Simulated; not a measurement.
# Single-point calculation, with input and output: Ti

The run: single-point calculation of Ti (C2/m, 6 atoms in the cell). Method and program: DFT PBEsol, scalar-relativistic, plane waves, PAW, PAW set soft_1, no spin polarisation.

The structure derives from an entry of the Crystallography Open Database. Figures and captions count atoms from 1; the log counts them from 0 in places.

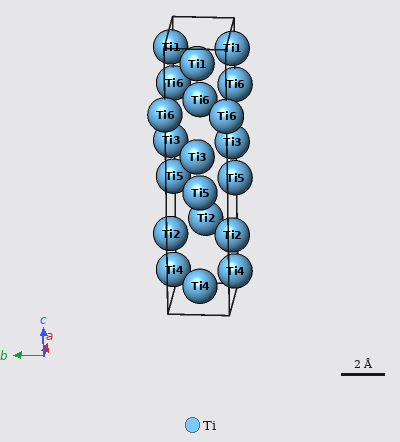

The structure (spheres-only view of the cell 2 times as large as that of the calculation, set on its symmetry axes, seen at an oblique angle; atoms are numbered from 1 in the order of the input). An atom can appear more than once, as a periodic image.

## Input
```yaml
crystal:
  lattice:
    - [-1.4500939102, -2.5116363282, 0.0]
    - [1.4500939102, -2.5116363282, 0.0]
    - [0.4833646367, -1.3953535157, 13.7724327553]
  atoms:
    - { symbol: Ti, position: [0.564812963, 0.2592518519, 0.9166833333] }
    - { symbol: Ti, position: [0.638887037, 0.5555481481, 0.2500166667] }
    - { symbol: Ti, position: [0.60185, 0.4074, 0.58335] }
    - { symbol: Ti, position: [0.3240722222, 0.2962888889, 0.08335] }
    - { symbol: Ti, position: [0.2870351852, 0.1481407407, 0.4166833333] }
    - { symbol: Ti, position: [0.2499981481, -7.4074e-06, 0.7500166667] }
basis:
  ecutwfc: 520.0
kpoints:
  mp_grid: { grid: [17, 17, 4] }
hamiltonian:
  xc: pbesol
  pseudopotentials: { kind: paw, paw: { folder: soft_1 } }
scf:
  occupations: { method: gaussian, width: 0.15 }
output:
  forces: true
  stress: true
  eigenvalues: true
  write_density: true
  write_potential: true
  elf: true
  volumetric_format: npy
```

Launch command:
```bash
dft run input.yaml --threads 4 --pin off --max-ram 8192MiB --backend cpu --events-out ev --progress --plain --runs-dir out
```

## Log
```
Warning: [file] the record states the generating functional pbe (its physics header spells it `PBE`), which answers neither for hamiltonian.xc's functional nor for the pbesol family's — results may be inconsistent (PPs are generated against a specific XC)
Warning: crystal.symmetry: narrowed to the stabiliser of the k-point mesh — unitary ops 4 → 2; excluded 2 operations that carry a point of the 17×17×4 mesh (shift [0, 0, 0]) off the mesh (the run samples exactly the mesh kpoints.mp_grid names, as under crystal.symmetry.detect: false, and its converged state has the mesh's symmetry, not the crystal's; ε∞, the Born charges and the force constants of a linear response (`dielectric:` by the response, `phonons.method: dfpt`) are averaged over those of the crystal's operations that the state keeps within a tolerance, where `mesh_tensors`, `unaveraged_element` or `gamma_mean_max_change_ev_ang2` stands beside them; a row that `dielectric.field_direction` solves alone is averaged likewise, with nothing beside; a Γ-centred mesh of equal divisions is mapped onto itself by every operation and keeps the whole group, as does a half-shifted one under kpoints.further_shifts: images)
Engine: dft, aarch64-unknown-linux-gnu
Pseudopotentials: kind: paw
Pseudopotential: Ti, paw, valence charge 12, recommended cutoff 420 eV (normal), [file]
Functional definition: PBEsol
  exchange = pbesol_x
  correlation = pbesol_c
Crystal: 6 atoms, lattice volume = 100.321 Å³
Basis set: ecut = 520 eV, 2749 PW (Γ), exchange–correlation on 48×48×216 points (8 copies of the dense FFT grid, shifted against one another)
Bands: 44, of which v1, the nominal top of the filled ones, is band 36 counted from 1 (35 counted from 0)
Symmetry: 2 space group operations
k-points: 579 of 1156
Non-local potential: Ti, projectors of the file, l = 0: 3, l = 1: 2, l = 2: 3, l = 3: 1
PAW form: soft (Blöchl's): semilocal exchange-correlation on the pseudo side does not see the compensation charge
PAW frozen core: Ti, regenerated for the run's functional, and the local potential with it (the file was generated under x = pbe(κ = 0.804, μ = 0.2195149727645171), c = pbe(β = 0.06672455060314922))
PAW one-centre angular grid: Ti, 590 points (default); XC on 64 Gauss nodes
Initial density: superposition of atomic densities (chi_scale 0.1, normalization cell)
Initial wavefunctions: pseudopotential atomic-orbital guess
Functional: x = pbesol(κ = 0.804, μ = 0.12345679012345678), c = pbesol(β = 0.046)
SCF iter   1: F=—  HF=-14844.406117 eV  |F-HF|=—  |Δ(HF+E_count)|=         —  Δρ=6.25e-2  dr2=6.44e0  ethr=3.10e-3  ⟨swp⟩=5.8  Hψ=88124  notcnv=0
preconditioner: auto → Kerker (q_TF=auto, 2.582 Å⁻¹)  [metal: Δε(μ)=0.001 eV  Ē_g=2.767 eV  σ=0.150 eV  W_gap=0.00  n_scr=24 (ndim 8)  ℏωp=18.2 eV  f_vac=0.000  D(μ)=6.51/eV (n_scr^D=76)]
SCF iter   2: F=—  HF=-14843.335188 eV  |F-HF|=—  |Δ(HF+E_count)|=    1.07e0  Δρ=2.83e-2  dr2=1.53e0  ethr=3.10e-3  ⟨swp⟩=2.8  Hψ=46510  notcnv=0  defer=416
SCF iter   3: F=—  HF=-14843.074014 eV  |F-HF|=—  |Δ(HF+E_count)|=   2.61e-1  Δρ=5.19e-3  dr2=2.18e-2  ethr=2.12e-3  ⟨swp⟩=2.4  Hψ=35581  notcnv=0  defer=415
SCF iter   4: F=—  HF=-14843.074362 eV  |F-HF|=—  |Δ(HF+E_count)|=   3.49e-4  Δρ=1.65e-3  dr2=2.35e-3  ethr=3.03e-5  ⟨swp⟩=2.3  Hψ=36623  notcnv=0  defer=377
SCF iter   5: F=—  HF=-14843.074228 eV  |F-HF|=—  |Δ(HF+E_count)|=   1.35e-4  Δρ=2.43e-4  dr2=7.04e-5  ethr=3.26e-6  ⟨swp⟩=2.0  Hψ=30965  notcnv=0  defer=372
SCF iter   6: F=—  HF=-14843.074229 eV  |F-HF|=—  |Δ(HF+E_count)|=   1.71e-6  Δρ=6.65e-5  dr2=1.05e-5  ethr=9.77e-8  ⟨swp⟩=2.0  Hψ=31885  notcnv=0  defer=371
SCF iter   7: F=—  HF=-14843.074228 eV  |F-HF|=—  |Δ(HF+E_count)|=   9.81e-7  Δρ=1.47e-5  dr2=5.82e-7  ethr=1.46e-8  ⟨swp⟩=2.4  Hψ=32495  notcnv=0  defer=370
SCF iter   8: F=-14843.074228 eV  HF=-14843.074228 eV  |F-HF|=1.66e-8  |Δ(HF+E_count)|=   4.18e-8  Δρ=4.29e-6  dr2=2.08e-8  ethr=1.39e-10  ⟨swp⟩=11.7  Hψ=152933  notcnv=0
SCF 1 converged in 8 iterations: F = -14843.074228 eV  dr2 = 2.08e-8
  greatest PAW one-centre occupation: 0.999 electrons in one spin orbital (limit 2), on the Ti atom at site 4 (counted from 0), in its partial waves of l = 0
```

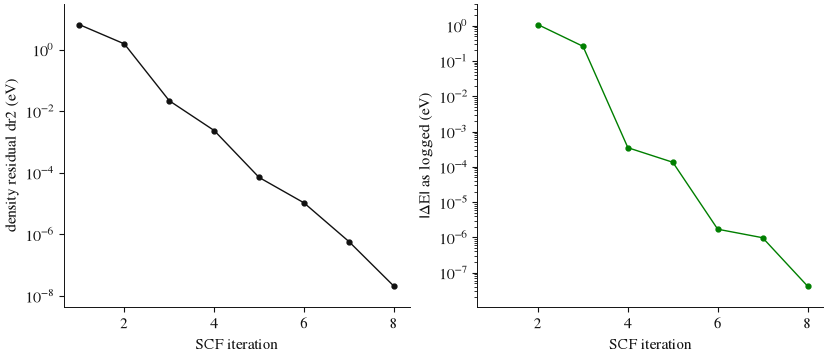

Convergence of the self-consistent field: density residual dr2 and size of the energy change against the SCF iteration. The residual falls at every step.

```
SCF converged after 8 iterations
Free energy (F): -14843.074228 eV
Harris-Foulkes:  -14843.074228 eV  (|F-HF|=1.66e-8)
Internal energy: -14842.990681 eV  (E = F + TS)
E sigma→0 (E₀):  -14843.032455 eV
Entropy (-TS):   -0.083547 eV (-13.925 meV/atom)
Fermi energy:    13.661023 eV
--- Per-component energies (eV) ---
  E_band       = -907.947351
  E_kinetic    = 1692.177278
  E_local      = -5144.117937  (includes V_loc(G=0)·N_el)
  E_nonlocal   = 372.989878
  E_hartree    = 2043.458607
  E_xc         = -692.525190
  E_vxc        = -871.295311  (∫ρ·V_xc dr)
  E_paw        = -6105.261499  (= ΣΔE_a)
  E_vpaw       = -1044.609816  (= ΣTr[D̂ρ^β])
  E_aug_tail   = -0.000180  (compensation charges beyond the density's cutoff)
  E_ewald      = -7010.547944
  E_core_change = 0.836307  (= ΣΔE_core)
  E_smearing   = -0.083547  (= −TS)
  E_closure    = 0.000000  (closes the sum)
  Σ components = -14843.074228   (vs F -14843.074228, Δ=0.00e0)
--- Forces (eV/Å), atoms counted from 1 ---
  atom   1  Ti    -0.31112440    -0.17968828    -1.05237006
  atom   2  Ti    -0.01722519    -0.00996811    -0.26495882
  atom   3  Ti     0.01242284     0.00716853     0.03518563
  atom   4  Ti     0.31112440     0.17968828     1.05237006
  atom   5  Ti    -0.01242284    -0.00716853    -0.03518563
  atom   6  Ti     0.01722519     0.00996811     0.26495882
  max |Σ_I F_I| component: 5.55e-17 eV/Å
--- Stress (GPa, compression-positive) ---
       -0.767892       0.112032       0.898095
        0.112032      -0.897838       0.518056
        0.898095       0.518056       1.158490
  P = ⅓ Tr σ = -0.1691 GPa (-1.691 kbar)
--- Band table (eV; the first three rows and the last of 579) ---
  k-point 0: bands = ["-42.8101", "-42.7614", "-42.7236", "-42.6755", "-42.6363", "-42.4507", "-19.6495", "-19.4418", "-19.3169", "-18.9698", "-18.8696", "-18.8494", "-18.8467", "-18.8182", "-18.8133", "-18.7817", "-18.7751", "-18.7569", "-18.7547", "-18.6730", "-18.6525", "-18.5678", "-18.5568", "-18.4349", "7.5046", "8.4101", "8.4683", "10.2879", "10.4182", "11.1658", "13.3811", "13.8371", "13.9036", "14.2793", "14.3730", "14.3789", "14.3938", "14.4228", "14.4578", "14.4841", "14.5147", "14.5768", "14.6362", "14.6973"]
  k-point 1: bands = ["-42.8095", "-42.7646", "-42.7175", "-42.6805", "-42.6347", "-42.4507", "-19.6419", "-19.4782", "-19.2641", "-19.0247", "-18.8495", "-18.8469", "-18.8360", "-18.8175", "-18.8125", "-18.7826", "-18.7768", "-18.7564", "-18.7535", "-18.6731", "-18.6539", "-18.5678", "-18.5567", "-18.4364", "7.5617", "8.0562", "8.9005", "9.9059", "10.6707", "11.1585", "13.3397", "13.8870", "14.0174", "14.2456", "14.3493", "14.3686", "14.3821", "14.3927", "14.4924", "14.4966", "14.5452", "14.5801", "14.5920", "14.6997"]
  k-point 2: bands = ["-42.8088", "-42.7675", "-42.7104", "-42.6868", "-42.6333", "-42.4507", "-19.6325", "-19.5066", "-19.2059", "-19.0833", "-18.8497", "-18.8471", "-18.8184", "-18.8120", "-18.8116", "-18.7834", "-18.7785", "-18.7559", "-18.7524", "-18.6732", "-18.6556", "-18.5678", "-18.5566", "-18.4381", "7.6792", "7.8287", "9.3880", "9.4213", "10.7859", "11.1490", "13.3056", "13.9559", "14.1220", "14.2845", "14.3313", "14.3513", "14.3681", "14.3833", "14.3975", "14.4992", "14.5268", "14.5364", "14.6926", "14.7170"]
  k-point 578: bands = ["-42.6768", "-42.6564", "-42.6358", "-42.6299", "-42.5608", "-42.3768", "-19.5503", "-19.4510", "-19.4288", "-19.3511", "-19.2956", "-19.2418", "-19.1630", "-19.0698", "-19.0151", "-18.9772", "-18.9566", "-18.9256", "-18.9026", "-18.8767", "-18.8496", "-18.8010", "-18.6835", "-18.4605", "10.9952", "11.0332", "11.2824", "11.3276", "11.4752", "11.8604", "11.9015", "12.3284", "12.6465", "12.7756", "13.0111", "13.3692", "14.0851", "14.3243", "14.3486", "14.5889", "14.8449", "14.9697", "15.1298", "15.2357"]
```

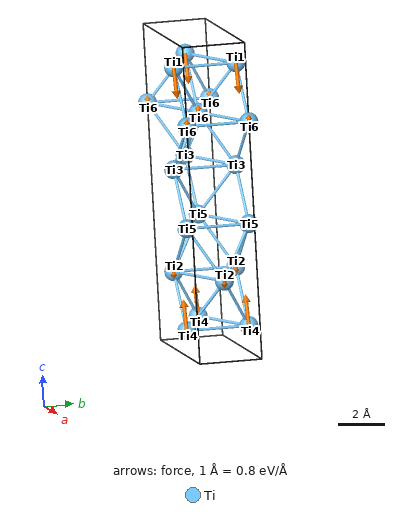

Forces on the atoms as orange arrows (ball-and-stick view of the cell 2 times as large as that of the calculation, set on its symmetry axes, seen slightly off an axis; atoms are numbered from 1 in the order of the input); the smallest are left out. The largest act on Ti1, Ti4 (1.11 eV/Å). The geometry is not a stationary point of this energy.

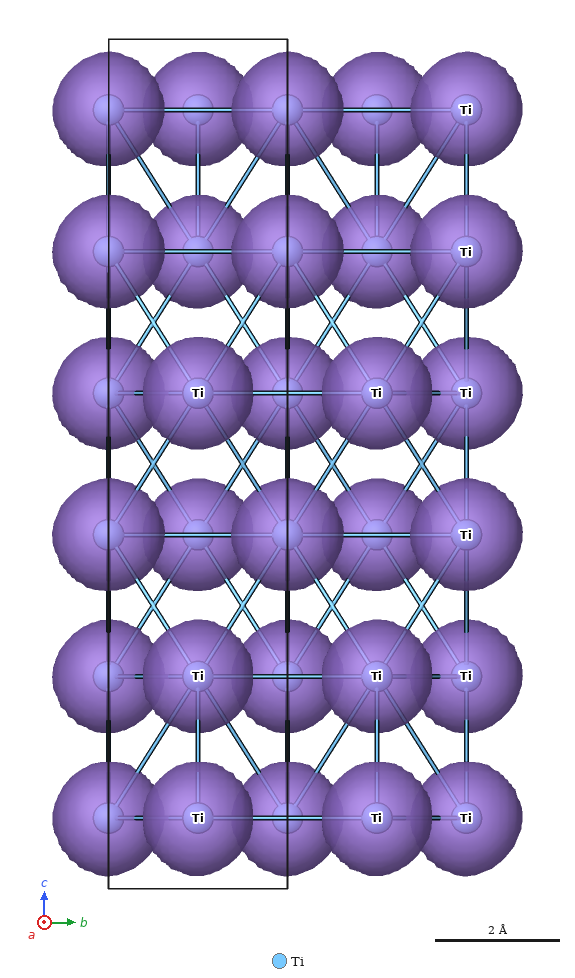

Isosurface of the valence charge density (pseudo) at 0.6 e/Å³ (purple), seen along the a axis. Sticks mark near contacts. The outline is the cell set on symmetry axes. At this value the density breaks into separate islands; it holds about 75 % of the electrons treated as valence (semicore included). It is pinched off along the Ti–Ti (2.36 Å) contacts. On the grid the lowest density along these lines, outside the cores, is 0.36 e/Å³ (Ti–Ti, 2.36 Å). The fields are those of the smooth PAW valence density.

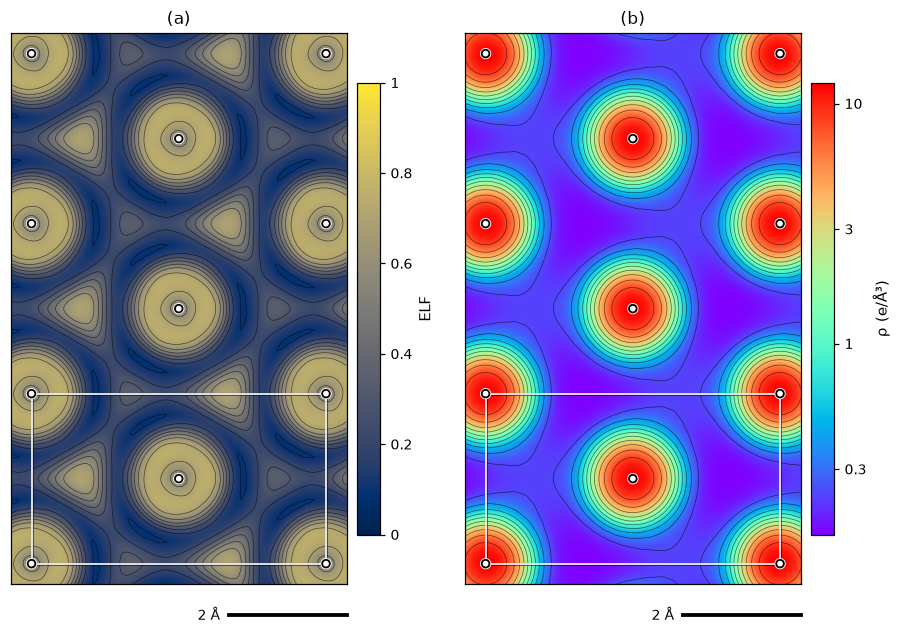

(a) ELF; (b) valence charge density (pseudo) on the (001) plane of the conventional cell. Circles mark the nuclei in the plane (Ti). The section cuts through Ti sites. Away from the nuclei the density in this plane falls to 0.16 e/Å³ at its lowest. The strong features right at Ti lie inside the PAW spheres (semicore, d or f shells) and say nothing about bonding.

## Summary

| quantity | value |
| --- | --- |
| outcome | converged |
| space group (tolerance 0.01 Å) | C2/m (12) |
| electrons treated | 72 |
| free energy | −14843.0742 eV |
| Fermi energy | 13.661 eV |
| gap on the k-point mesh | none (metallic) |
| pressure | −0.17 GPa |
| largest force (length of the vector) | 1.112 eV/Å |
| hardware | 4 threads of Arm Neoverse V2, 24 GiB of memory available, shared host |
| wall time | 58 s (CPU time 3.8 min) |
| peak memory | 2.2 GiB |

## Remarks

The program warns: the PAW datasets were made with another functional; the k-point mesh lowers the symmetry that the run can use.
